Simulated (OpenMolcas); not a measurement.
**Multiconfigurational calculation for Ni²⁺**

Ni²⁺, among 4 point charges of −2 e at 1.7 Å, tetrahedron (Td), whose field is part of the energies. Computed at this level: state-averaged CASSCF, active space 8 electrons in the shell 3d, basis ANO-RCC-VDZP, DKH2 scalar Hamiltonian, spin-orbit coupling by RASSI with atomic mean-field integrals (OpenMolcas).

**Input file**
```
&GATEWAY
Coord
1

Ni 0.0 0.0 0.0
Basis=ANO-RCC-VDZP
Group=NoSym
NoMove
AngMom=0.0 0.0 0.0
AMFI
XField
4 Angstrom 0
0.981495 0.981495 0.981495 -2.000000
0.981495 -0.981495 -0.981495 -2.000000
-0.981495 0.981495 -0.981495 -2.000000
-0.981495 -0.981495 0.981495 -2.000000
&SEWARD
&RASSCF
FileOrb=start.orb
Symmetry=1
Spin=3
nActEl=8 0 0
Inactive=9
Ras2=5
CIRoot=10 10 1
SDav=10
CIMx=300
Iter=120 100
PrWF=0.3
OrbListing=Nothing
MaxOrb=0
>>> COPY $Project.JobIph JOB001
&RASSCF
FileOrb=start.orb
Symmetry=1
Spin=1
nActEl=8 0 0
Inactive=9
Ras2=5
CIRoot=15 15 1
SDav=15
CIMx=300
Iter=120 100
PrWF=0.3
OrbListing=Nothing
MaxOrb=0
>>> COPY $Project.JobIph JOB002
&RASSI
NrOfJobIphs=2 10 15
1 2 3 4 5 6 7 8 9 10
1 2 3 4 5 6 7 8 9 10 11 12 13 14 15
IphNames
JOB001
JOB002
EJob
SpinOrbit
DIPRint=1.0
SOCoupling=1000.0
Subsets=2
Property=9
'ANGMOM' 1 'ANGMOM' 2 'ANGMOM' 3 'MLTPL  1' 1 'MLTPL  1' 2 'MLTPL  1' 3
'AMFI' 1 'AMFI' 2 'AMFI' 3
SOProperty=3
'ANGMOM' 1 'ANGMOM' 2 'ANGMOM' 3
```

The file start.orb holds starting orbitals from an earlier step. A driver script formed the levels outside the program, from RASSI's spin-orbit matrix and the active-space energies, averaged over the components of each term or state.

Hardware: 1 thread of Arm Neoverse V1, 24 GiB of memory available, shared host.

Run as:
```bash
OMP_NUM_THREADS=1 MOLCAS_MEM=1689 MOLCAS_PROJECT=a pymolcas a.inp > a.log  # once for each step of the input, in one work folder
```

**Output (extracts)**
```
--- SEWARD ---
Basis set label: NI.ANO-RCC...5S4P2D1F.

      Electronic valence basis set:
      ------------------
      Associated Effective Charge  28.000000 au
      Associated Actual Charge     28.000000 au
      Nuclear Model: Point charge

      Shell  nPrim  nBasis  Cartesian Spherical Contaminant
         s      21       5        X
         p      15       4        X
         d      10       2                 X
         f       6       1                 X
                  Relativistic Douglas-Kroll-Hess integrals:
                    - DKH order of Hamiltonian: 2
                    - DKH order of Properties : 0
                  Atomic mean-field integrals
--- RASSCF ---
Wave function specifications:
      -----------------------------

      Number of closed shell electrons          18
      Number of electrons in active shells       8
      Max number of holes in RAS1 space          0
      Max nr of electrons in RAS3 space          0
      Number of inactive orbitals                9
      Number of active orbitals                  5
      Number of secondary orbitals              20
      Spin quantum number                      1.0
      State symmetry                             1
Orbital specifications:
      -----------------------

      Symmetry species                           1
                                                 a
      Frozen orbitals                            0
      Inactive orbitals                          9
      Active orbitals                            5
      RAS1 orbitals                              0
      RAS2 orbitals                              5
      RAS3 orbitals                              0
      Secondary orbitals                        20
      Deleted orbitals                           0
      Number of basis functions                 34
      Number of CSFs                            10
      Number of root(s) required                10
      Iter CI   SX   CI       RASSCF       Energy    max ROT     max BLB   max BLB  Level Ln srch  Step   QN
          iter iter root      energy       change     param      element    value   shift minimum  type update
 Nr of preliminary CI iterations:   1
      Total energies have been shifted. Add                -1000.00 au
        1   1    7    0  -523.08309282    0.00E+00  -7.50E-02   11  24 1  3.10E-01*  0.29   0.00    SX    NO
        2   1    7    0  -523.14136097   -5.83E-02*  4.53E-02    9  22 1  2.33E-01*  0.55   0.00    SX    NO
        3   1    7    0  -523.16753080   -2.62E-02* -3.20E-02    8  21 1 -1.44E-01*  0.35   0.00    SX    NO
        4   1    7    0  -523.17587123   -8.34E-03* -2.29E-02    7  20 1  1.04E-01*  0.48   0.00    SX    NO
        5   1    7    0  -523.18064777   -4.78E-03* -8.74E-03    9  22 1 -7.97E-02*  0.38   0.60    LS   YES
        6   1    7    0  -523.18460166   -3.95E-03* -6.89E-03   10  19 1  1.24E-02*  0.42   1.05    QN   YES
        7   1    6    0  -523.18506436   -4.63E-04* -7.87E-03   10  19 1  7.06E-03*  0.42   2.17    LS   YES
        8   1    6    0  -523.18525413   -1.90E-04* -1.00E-03    9  22 1  4.06E-03*  0.42   1.03    QN   YES
        9   1    6    0  -523.18526723   -1.31E-05*  1.78E-04   14  27 1  5.23E-04*  0.42   1.11    QN   YES
       10   1    5    0  -523.18526778   -5.58E-07*  9.35E-05   12  25 1  2.70E-04*  0.42   1.34    QN   YES
       11   1    5    0  -523.18526785   -6.55E-08* -6.57E-06    9  22 1 -3.95E-05   0.42   1.07    QN   YES
       12   1    4    0  -523.18526785   -8.92E-10   6.57E-07    7  20 1 -5.65E-06   0.42   1.11    QN   YES
      Convergence after 12 iterations
       13   1    4    0  -523.18526785   -1.80E-11   6.57E-07   10  22 1  5.94E-07   0.42   1.11    QN   YES
      Natural orbitals and occupation numbers for root  1
      sym 1:   1.952241   1.047759   2.000000   1.047759   1.952241
      Natural orbitals and occupation numbers for root  2
      sym 1:   1.007297   1.007297   1.992703   2.000000   1.992703
      Natural orbitals and occupation numbers for root  3
      sym 1:   2.000000   1.961008   1.038992   1.038992   1.961008
::    RASSCF root number  1 Total energy:  -1523.21756810
::    RASSCF root number  2 Total energy:  -1523.21756810
::    RASSCF root number  3 Total energy:  -1523.21756810
::    RASSCF root number  4 Total energy:  -1523.20908876
::    RASSCF root number  5 Total energy:  -1523.20908876
::    RASSCF root number  6 Total energy:  -1523.20908876
::    RASSCF root number  7 Total energy:  -1523.19892686
::    RASSCF root number  8 Total energy:  -1523.12459369
::    RASSCF root number  9 Total energy:  -1523.12459369
::    RASSCF root number 10 Total energy:  -1523.12459369
--- RASSCF ---
Wave function specifications:
      -----------------------------

      Number of closed shell electrons          18
      Number of electrons in active shells       8
      Max number of holes in RAS1 space          0
      Max nr of electrons in RAS3 space          0
      Number of inactive orbitals                9
      Number of active orbitals                  5
      Number of secondary orbitals              20
      Spin quantum number                      0.0
      State symmetry                             1
Orbital specifications:
      -----------------------

      Symmetry species                           1
                                                 a
      Frozen orbitals                            0
      Inactive orbitals                          9
      Active orbitals                            5
      RAS1 orbitals                              0
      RAS2 orbitals                              5
      RAS3 orbitals                              0
      Secondary orbitals                        20
      Deleted orbitals                           0
      Number of basis functions                 34
      Number of CSFs                            15
      Number of root(s) required                15
      Iter CI   SX   CI       RASSCF       Energy    max ROT     max BLB   max BLB  Level Ln srch  Step   QN
          iter iter root      energy       change     param      element    value   shift minimum  type update
 Nr of preliminary CI iterations:   1
      Total energies have been shifted. Add                -1000.00 au
        1   1    6    0  -523.10180289    0.00E+00  -3.03E-03   14  27 1 -1.15E-02*  0.42   0.00    SX    NO
        2   1    7    0  -523.10189934   -9.64E-05*  1.72E-03    8  22 1 -1.06E-02*  0.40   0.00    SX    NO
        3   1    6    0  -523.10192360   -2.43E-05*  1.42E-03    8  22 1  5.72E-03*  0.41   0.00    SX    NO
        4   1    6    0  -523.10193608   -1.25E-05* -1.12E-03    8  22 1 -5.06E-03*  0.41   0.00    SX    NO
        5   1    6    0  -523.10194316   -7.09E-06*  4.86E-04    8  22 1  3.75E-03*  0.41   0.56    LS   YES
        6   1    5    0  -523.10195357   -1.04E-05*  8.78E-05   10  19 1  1.55E-04*  0.41   1.00    QN   YES
        7   1    5    0  -523.10195369   -1.28E-07*  1.05E-04   10  19 1  8.60E-05   0.41   2.20    LS   YES
        8   1    5    0  -523.10195375   -5.41E-08*  8.89E-06    8  22 1  3.70E-05   0.41   1.00    QN   YES
        9   1    4    0  -523.10195375   -2.03E-09   3.38E-06    8  22 1  1.20E-05   0.41   1.36    QN   YES
      Convergence after  9 iterations
       10   1    4    0  -523.10195375   -1.70E-10   3.38E-06   14  27 1  6.08E-07   0.41   1.36    QN   YES
      Natural orbitals and occupation numbers for root  1
      sym 1:   1.999999   1.654703   1.344291   1.344949   1.656057
      Natural orbitals and occupation numbers for root  2
      sym 1:   1.999991   1.343306   1.345935   1.658086   1.652681
      Natural orbitals and occupation numbers for root  3
      sym 1:   1.553623   1.446324   1.553683   1.446370   2.000000
::    RASSCF root number  1 Total energy:  -1523.14221163
::    RASSCF root number  2 Total energy:  -1523.14221163
::    RASSCF root number  3 Total energy:  -1523.14221163
::    RASSCF root number  4 Total energy:  -1523.13970121
::    RASSCF root number  5 Total energy:  -1523.13970121
::    RASSCF root number  6 Total energy:  -1523.10236841
::    RASSCF root number  7 Total energy:  -1523.10236841
::    RASSCF root number  8 Total energy:  -1523.10236841
::    RASSCF root number  9 Total energy:  -1523.09757083
::    RASSCF root number 10 Total energy:  -1523.09757082
::    RASSCF root number 11 Total energy:  -1523.09757082
::    RASSCF root number 12 Total energy:  -1523.09636122
::    RASSCF root number 13 Total energy:  -1523.09636122
::    RASSCF root number 14 Total energy:  -1523.09578271
::    RASSCF root number 15 Total energy:  -1522.93494606
--- RASSI ---
SPIN-FREE ENERGIES:
  (Shifted by EMIN (a.u.) =      -1523.2175681008)

 SF State       Relative EMIN(au)   Rel lowest level(eV)    D:o, cm**(-1)      L_eff

     1             0.0000000000        0.0000000000              0.0000         3.0
     2             0.0000000000        0.0000000000              0.0000         3.0
     3             0.0000000000        0.0000000000              0.0000         3.0
     4             0.0084793385        0.2307345545           1860.9997         3.0
     5             0.0084793385        0.2307345545           1860.9997         3.0
     6             0.0084793385        0.2307345545           1860.9997         3.0
     7             0.0186412388        0.5072539494           4091.2790         3.0
    11             0.0753564718        2.0505540608          16538.8339         2.0
    12             0.0753564718        2.0505540608          16538.8339         2.0
    13             0.0753564718        2.0505540608          16538.8339         2.0
    14             0.0778668873        2.1188659459          17089.8064         2.1
    15             0.0778668873        2.1188659459          17089.8064         2.1
    10             0.0929744139        2.5299626871          20405.5252         1.0
     8             0.0929744139        2.5299626871          20405.5252         1.0
     9             0.0929744139        2.5299626871          20405.5252         1.0
    16             0.1151996878        3.1347432015          25283.4090         3.9
    17             0.1151996878        3.1347432015          25283.4090         3.9
    18             0.1151996878        3.1347432015          25283.4090         3.9
    19             0.1199972757        3.2652922171          26336.3578         4.0
    20             0.1199972757        3.2652922171          26336.3578         4.0
    21             0.1199972757        3.2652922171          26336.3578         4.0
    22             0.1212068774        3.2982071560          26601.8347         3.9
    23             0.1212068774        3.2982071560          26601.8347         3.9
    24             0.1217853944        3.3139494056          26728.8045         4.0
    25             0.2826220362        7.6905373895          62028.3672         0.1
     Dipole printing threshold changed to   1.00000000E+00

++ Dipole transition strengths (spin-free states):
   -----------------------------------------------
     for osc. strength at least  1.00000000E+00

  ( Max oscillator strength is only    1.0813731295862961E-005 )
--
Eigenvalues of complex Hamiltonian:
   -----------------------------------
  (Shifted by EMIN (a.u.) =      -1523.2175681008)

 SO State       Relative EMIN(au)   Rel lowest level(eV)    D:o, cm**(-1)     J-value

     1            -0.0046755731        0.0000000000              0.0000         3.1
     2            -0.0031894412        0.0404397099            326.1683         2.6
     3            -0.0031894412        0.0404397099            326.1683         3.5
     4            -0.0031894412        0.0404397099            326.1683         3.0
     5            -0.0009441726        0.1015365798            818.9477         3.2
     6            -0.0009441726        0.1015365798            818.9477         2.7
     7             0.0009862807        0.1540668910           1242.6333         2.7
     8             0.0009862807        0.1540668910           1242.6333         2.6
     9             0.0009862807        0.1540668910           1242.6333         2.6
    10             0.0085179181        0.3590131848           2895.6366         2.6
    11             0.0085179181        0.3590131848           2895.6366         2.5
    12             0.0085179181        0.3590131848           2895.6366         2.5
    13             0.0085257407        0.3592260470           2897.3535         2.3
    14             0.0085257407        0.3592260470           2897.3535         2.8
    15             0.0085257407        0.3592260470           2897.3535         2.3
    16             0.0100095264        0.3996019128           3223.0068         2.4
    17             0.0105799772        0.4151246719           3348.2063         1.7
    18             0.0105799772        0.4151246719           3348.2063         2.0
    19             0.0201984099        0.6768555580           5459.2082         2.2
    20             0.0201984099        0.6768555580           5459.2082         2.0
    21             0.0201984099        0.6768555580           5459.2082         2.2
    22             0.0746545262        2.1586819724          17410.9443         1.1
    23             0.0746545262        2.1586819724          17410.9443         1.8
    24             0.0746545262        2.1586819724          17410.9443         1.8
    25             0.0767573145        2.2159017569          17872.4530         1.2
    26             0.0767573145        2.2159017569          17872.4530         2.0
    27             0.0925210707        2.6448554165          21332.1976         1.3
    28             0.0925210707        2.6448554165          21332.1976         1.7
    29             0.0925210707        2.6448554165          21332.1976         1.7
    30             0.0927937251        2.6522747198          21392.0383         1.1
    31             0.0927937251        2.6522747198          21392.0383         1.9
    32             0.0945093349        2.6989588418          21768.5711         0.7
    33             0.0945093349        2.6989588418          21768.5711         0.9
    34             0.0945093349        2.6989588418          21768.5711         0.7
    35             0.0957369207        2.7323631527          22037.9951         0.0
    36             0.1153031331        3.2647869140          26332.2823         3.4
    37             0.1153031331        3.2647869140          26332.2823         2.9
    38             0.1153031331        3.2647869140          26332.2823         2.9
    39             0.1200752057        3.3946416269          27379.6312         3.7
    40             0.1200752057        3.3946416269          27379.6312         3.7
    41             0.1200752057        3.3946416269          27379.6312         1.5
Weights of the five most important spin-orbit-free states for each spin-orbit state.

 SO State  Total energy (au)           Spin-free states, spin, and weights
 -------------------------------------------------------------------------------------------------------
    1        -0.004676       1 1.0  0.3331    3 1.0  0.3331    2 1.0  0.3331   24 0.0  0.0006    9 1.0  0.0000
    2        -0.003189       3 1.0  0.4446    2 1.0  0.4287    1 1.0  0.0545    6 1.0  0.0331    4 1.0  0.0282
    3        -0.003189       1 1.0  0.4488    3 1.0  0.2805    2 1.0  0.1984    5 1.0  0.0338    4 1.0  0.0218
    4        -0.003189       1 1.0  0.4244    2 1.0  0.3006    3 1.0  0.2027    5 1.0  0.0275    6 1.0  0.0225
    5        -0.000944       3 1.0  0.3227    2 1.0  0.2569    1 1.0  0.1567    5 1.0  0.1520    6 1.0  0.0583
    6        -0.000944       1 1.0  0.3341    2 1.0  0.2339    3 1.0  0.1681    4 1.0  0.1227    6 1.0  0.1168
    7         0.000986       3 1.0  0.4053    2 1.0  0.3222    1 1.0  0.1168    6 1.0  0.0725    4 1.0  0.0715
    8         0.000986       3 1.0  0.4094    1 1.0  0.2941    2 1.0  0.1408    6 1.0  0.0726    5 1.0  0.0714
    9         0.000986       1 1.0  0.4333    2 1.0  0.3813    4 1.0  0.0726    5 1.0  0.0725    3 1.0  0.0296
   10         0.008518       6 1.0  0.3580    4 1.0  0.3541    7 1.0  0.1294    3 1.0  0.0736    2 1.0  0.0575
   11         0.008518       5 1.0  0.3540    6 1.0  0.3537    7 1.0  0.1294    3 1.0  0.0716    1 1.0  0.0540
   12         0.008518       5 1.0  0.3581    4 1.0  0.3536    7 1.0  0.1294    1 1.0  0.0772    2 1.0  0.0681
```

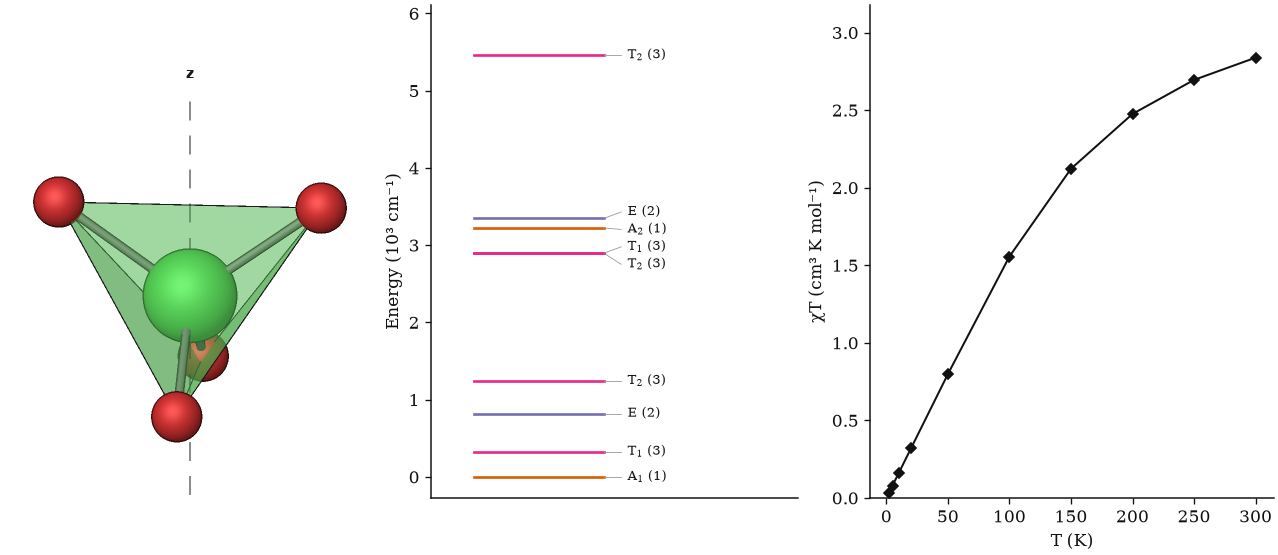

**Figure 1.** Ni²⁺ (3d⁸) among 4 point charges of −2 e at 1.7 Å, arranged as: tetrahedron (Td), with its levels and susceptibility. Labels give the representation in O, Td, D4 or D3 as the site allows (double group for half-integer spin) where it could be assigned and, in brackets, the degeneracy; spin-free states, where drawn, share the zero of the spin-orbit levels. Powder susceptibility by Van Vleck's formula. The ground level is A₁, non-degenerate, 100 % from states of spin multiplicity 3. The next level lies at 326 cm⁻¹ (T₁). χT is 0.0320 cm³ K mol⁻¹ at 2 K and 2.84 at 300 K, an effective moment of 4.77 μB.

**Results in brief**

- outcome: converged
- energy of the lowest spin-free term: −1523.21757 hartree
- energy of the lowest spin-orbit level: −1523.22224 hartree
- largest spread among components of a term: 0.0 cm⁻¹
- wall time: 5.7 s

**Notes**

Without dynamic correlation the splittings between terms come out too large, often by 20 to 50 %. Caveats: point charges lack covalency, field too small at true ligand charges.
